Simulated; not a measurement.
## HfC: spin Hall conductivity from Wannier functions

Wanted: a Wannier model of HfC with spin–orbit coupling and its spin Hall conductivity.

Main program and level: unnamed code; PBE, plane waves, spinors with spin–orbit coupling; Wannier interpolation.

The database entry behind the starting cell differs from later determinations by our own check (about 0.2 % long), so it need not match the best structure at ambient conditions.

## (1) Set-up

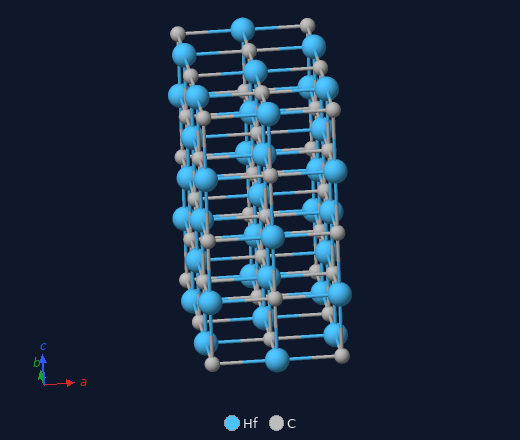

Start, viewed slightly off an axis; hafnium blue, carbon light grey. 1×2×2 cells are drawn. This picture shows the conventional cell, with its axes. Some periodic images of atoms are drawn too.

The cell is taken from the Crystallography Open Database. 

## (2) Self-consistent run

A spin Hall current needs spin–orbit coupling here, so the states are spinors from the start. The run fixes the density and the energy scale for the windows of the Wannier step. A path through the zone is solved too, as a test for the model.

input.yaml

```yaml
crystal:
  lattice:
    - [0.0, 2.325, 2.325]
    - [2.325, 0.0, 2.325]
    - [2.325, 2.325, 0.0]
  atoms:
    - { symbol: Hf, position: [0.5, 0.5, 0.5] }
    - { symbol: C, position: [0.0, 0.0, 0.0] }
kpoints:
  mp_grid: { grid: [8, 8, 8] }
  band_path:
    path:
      - [0.0, 0.0, 0.0]
      - [0.5, 0.0, 0.5]
      - [0.625, 0.25, 0.625]
      - [0.375, 0.375, 0.75]
      - [0.0, 0.0, 0.0]
      - [0.5, 0.5, 0.5]
    npoints: 15
scf:
  occupations: { method: fermi_dirac, width: 0.05 }
  n_extra_bands: 20
  max_iter: 120
hamiltonian:
  xc: pbe
magnetization:
  noncollinear: true
  spin_orbit: true
output:
  write_bands: true
  eigenvalues: true
checkpoint:
  write: ck
```

Launch:

```console
dft run input.yaml --threads 2 --pin off --max-ram 5120MiB --backend cpu --events-out ev --progress --plain --runs-dir out
```

Numbers of over 12 decimals in the logs are rounded to 6 here.

Output:

```text
scf.n_extra_bands = 20 over 30 filled bands (N_el = 30.0): the run solves 50 bands
Engine: dft, aarch64-unknown-linux-gnu
Pseudopotentials: kind: paw_fr
Pseudopotential: Hf, paw_fr, valence charge 26, recommended cutoff 420 eV (normal), Hf.paw#standard-fr
Pseudopotential: C, paw_fr, valence charge 4, recommended cutoff 420 eV (normal), C.paw#standard-fr
Functional definition: PBE
  parameter kappa = 0.804
  parameter beta = 0.066725
  exchange = pbe_x(kappa = kappa, mu = beta*pi^2/3)
  correlation = pbe_c(beta = beta)
non-collinear run that drives no moment, with spin-orbit: no starting moment large enough to seed its density (crystal.atoms[].spin), no starting occupations that ask for one, no magnetisation constraint and no magnetic field, so the semilocal B_xc is pinned to zero
Crystal: 2 atoms, lattice volume = 25.136 Å³
Basis set: ecut = 420 eV, 531 PW (Γ)
Bands: 50, of which v1, the nominal top of the filled ones, is band 30 counted from 1 (29 counted from 0)
Symmetry: 48 space group operations + 48 with time reversal
Magnetic group: BNS 225.117 (UNI 1619), of the structure as read, at distance tolerance 2.9e-5 Å
k-points: 29 of 512
Projection manifold: j_resolved (fully-relativistic pseudo-atomic orbitals)
Non-local potential: Hf, projectors of the file, l = 0: 3, l = 1: 4, l = 2: 4, l = 3: 6
Non-local potential: C, projectors of the file, l = 0: 2, l = 1: 4, l = 2: 2
PAW form: soft (Blöchl's): semilocal exchange-correlation on the pseudo side does not see the compensation charge
PAW one-centre angular grid: Hf, 590 points (default); XC on 64 Gauss nodes
PAW one-centre angular grid: C, 110 points (default); XC on 64 Gauss nodes
Initial density: superposition of atomic densities (chi_scale 0.1, normalization cell, long waves kept (reshape's long-wave potential 0.00 eV rms))
Initial wavefunctions: pseudopotential atomic-orbital guess
Functional: x = pbe(κ = 0.804, μ = 0.219515), c = pbe(β = 0.066725)
SCF iter   1: F=—  HF=-15993.411575 eV  |F-HF|=—  |Δ(HF+E_count)|=         —  Δρ=9.26e-2  dr2=2.95e0  dr2_m=0.00e0 (ungated)  ethr=3.10e-3  |M|=0.00e0 ∫|m|=0.00e0 μB  |m|>n=0.0e0 m-floor=0.0e0 τ_xc=0.0e0  β_m=0.30  ⟨swp⟩=5.4  Hψ=3318  notcnv=0  defer=144
preconditioner: auto → none  [insulator: Δε(μ)=0.173 eV  Ē_g=23.261 eV  σ=0.050 eV  W_gap=0.69  n_scr=14 (ndim 8)  ℏωp=39.2 eV  f_vac=0.000  D(μ)=0.15/eV (n_scr^D=0)  ε∞_Penn≈3.8]
SCF iter   2: F=—  HF=-15992.764148 eV  |F-HF|=—  |Δ(HF+E_count)|=   6.47e-1  Δρ=3.05e-2  dr2=7.68e-2  dr2_m=0.00e0 (ungated)  ethr=3.10e-3  |M|=0.00e0 ∫|m|=0.00e0 μB  |m|>n=0.0e0 m-floor=0.0e0 τ_xc=0.0e0  β_m=0.30  ⟨swp⟩=2.2  Hψ=1037  notcnv=0  defer=372
SCF iter   3: F=—  HF=-15992.766387 eV  |F-HF|=—  |Δ(HF+E_count)|=   2.24e-3  Δρ=2.08e-2  dr2=3.73e-2  dr2_m=0.00e0 (ungated)  ethr=2.56e-4  |M|=0.00e0 ∫|m|=0.00e0 μB  |m|>n=0.0e0 m-floor=0.0e0 τ_xc=0.0e0  β_m=0.52  ⟨swp⟩=2.4  Hψ=1088  notcnv=0  defer=366
SCF iter   4: F=—  HF=-15992.776379 eV  |F-HF|=—  |Δ(HF+E_count)|=   9.99e-3  Δρ=3.78e-3  dr2=1.69e-3  dr2_m=0.00e0 (ungated)  ethr=1.24e-4  |M|=0.00e0 ∫|m|=0.00e0 μB  |m|>n=0.0e0 m-floor=0.0e0 τ_xc=0.0e0  β_m=0.49  ⟨swp⟩=2.0  Hψ=1103  notcnv=0  defer=366
SCF iter   5: F=—  HF=-15992.776039 eV  |F-HF|=—  |Δ(HF+E_count)|=   3.39e-4  Δρ=6.93e-4  dr2=5.05e-5  dr2_m=0.00e0 (ungated)  ethr=5.64e-6  |M|=0.00e0 ∫|m|=0.00e0 μB  |m|>n=0.0e0 m-floor=0.0e0 τ_xc=0.0e0  β_m=0.62  ⟨swp⟩=2.0  Hψ=940  notcnv=0  defer=366
SCF iter   6: F=—  HF=-15992.776056 eV  |F-HF|=—  |Δ(HF+E_count)|=   1.69e-5  Δρ=9.35e-5  dr2=7.47e-7  dr2_m=0.00e0 (ungated)  ethr=1.68e-7  |M|=0.00e0 ∫|m|=0.00e0 μB  |m|>n=0.0e0 m-floor=0.0e0 τ_xc=0.0e0  β_m=0.75  ⟨swp⟩=2.6  Hψ=1137  notcnv=0  defer=366
SCF iter   7: F=-15992.776055 eV  HF=-15992.776055 eV  |F-HF|=9.76e-9  |Δ(HF+E_count)|=   1.19e-6  Δρ=1.03e-5  dr2=1.27e-8  dr2_m=0.00e0 (ungated)  ethr=3.33e-10  |M|=0.00e0 ∫|m|=0.00e0 μB  |m|>n=0.0e0 m-floor=0.0e0 τ_xc=0.0e0  ⟨swp⟩=13.4  Hψ=4428  notcnv=0
SCF 1 converged in 7 iterations: F = -15992.776055 eV  dr2 = 1.27e-8
  greatest PAW one-centre occupation: 0.998 electrons in one spin orbital (limit 2), on the Hf atom at site 0 (counted from 0), in its partial waves of l = 0
NSCF: frozen V_eff on 76 k-points
SCF converged after 7 iterations
Magnetization: |M| = 0.0000 μB,  M = (+0.0000, +0.0000, +0.0000) μB
Absolute magnetization: 0.0000 μB (∫|m|)
  site 0: m = (+0.0000, +0.0000, +0.0000) μB, |m| = 0.0000 μB  (R = 0.96 Å)
  site 1: m = (+0.0000, +0.0000, +0.0000) μB, |m| = 0.0000 μB  (R = 0.96 Å)
Free energy (F): -15992.776055 eV
Harris-Foulkes:  -15992.776055 eV  (|F-HF|=9.76e-9)
Internal energy: -15992.774008 eV  (E = F + TS)
E sigma→0 (E₀):  -15992.775032 eV
Entropy (-TS):   -0.002047 eV (-1.023 meV/atom)
Fermi energy:    20.082518 eV
--- Per-component energies (eV) ---
  E_band       = 111.621573
  E_kinetic    = 511.580138
  E_local      = -4986.209693  (includes V_loc(G=0)·N_el)
  E_nonlocal   = -1218.420997
  E_hartree    = 2357.392163
  E_xc         = -348.600878
  E_vxc        = -326.891285  (∫ρ·V_xc dr)
  E_paw        = -7045.074276  (= ΣΔE_a)
  E_vpaw       = 1416.784725  (= ΣTr[D̂ρ^β])
  E_aug_tail   = 0.000006  (compensation charges beyond the density's cutoff)
  E_ewald      = -5263.440471
  E_smearing   = -0.002047  (= −TS)
  E_closure    = 0.000000  (closes the sum)
  Σ components = -15992.776055   (vs F -15992.776055, Δ=0.00e0)
--- Band table (eV; the first three rows and the last of 29) ---
  k-point 0: bands = [... 26 lower, 21.2255, 21.2255, 21.2255, 21.2255, 21.3886, 21.3886, 21.3886, 21.3886, ... 16 higher]
  k-point 1: bands = [... 26 lower, 19.8101, 19.8101, 19.8487, 19.8487, 22.0373, 22.0373, 22.0478, 22.0478, ... 16 higher]
  k-point 2: bands = [... 26 lower, 18.3423, 18.3423, 18.4084, 18.4084, 22.9978, 22.9978, 23.1562, 23.1562, ... 16 higher]
  k-point 28: bands = [... 26 lower, 17.1408, 17.1408, 17.6589, 17.6589, 23.7565, 23.7565, 23.8214, 23.8214, ... 16 higher]
```

It took 17 s on 2 threads of Arm Neoverse N1, shared host; peak memory 0.43 GiB; 33 s of CPU time.

The column dr2 measures how far the density is from self-consistency, as an energy; F and HF (Harris–Foulkes) agree once it is small.

This step gave:

* Fermi energy: 20.08 eV

Electronic bands along the path, in eV, zero at the Fermi level; # counts the bands kept:

```tsv
point	#1	#2	#3	#4	#5	#6	#7	#8
Γ	0.96	0.96	1.14	1.14	1.14	1.14	1.31	1.31
X	-2.68	-2.68	-1.75	-1.75	-0.18	-0.18	0.16	0.16
U	-3.54	-3.54	-2.70	-2.70	-1.57	-1.57	1.63	1.63
K	-3.54	-3.54	-2.70	-2.70	-1.57	-1.57	1.63	1.63
Γ	0.96	0.96	1.14	1.14	1.14	1.14	1.31	1.31
L	-6.11	-6.11	-3.02	-3.02	-2.93	-2.93	5.29	5.29
```

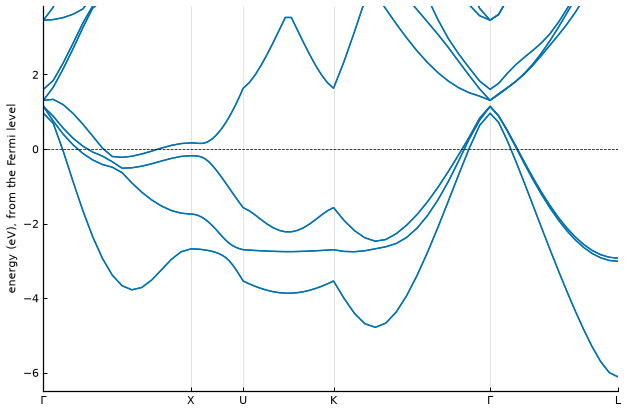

Electronic bands along the path.

The run, held to time reversal, converged; its Fermi energy lies at 20.08 eV on this program's zero.

## (3) Outcome

```
Hall conductivities : none obtained
```

**Reading.** No Hall value is taken from this chain: it ended before the sums over the zone.

[Logs and program files are shortened in this print: banners, set-up blocks, solver, clock and traceback lines can be left out without a mark of their own.]

[Logs are printed without paths, hosts, clocks, repeated set-up lines and the standing remarks that a program may print on its own settings, such as how far it seeks lower states.]

[Hosts, paths, dates, database ids (printed as entryN), source tags and the programs' standing remarks are cut or masked in the printed files.]

[Where a cell is said to come from a database of computed structures, the database is the Materials Project.]

[Lattice constants of own cells that a recipe calls measured were typed without a cited source.]
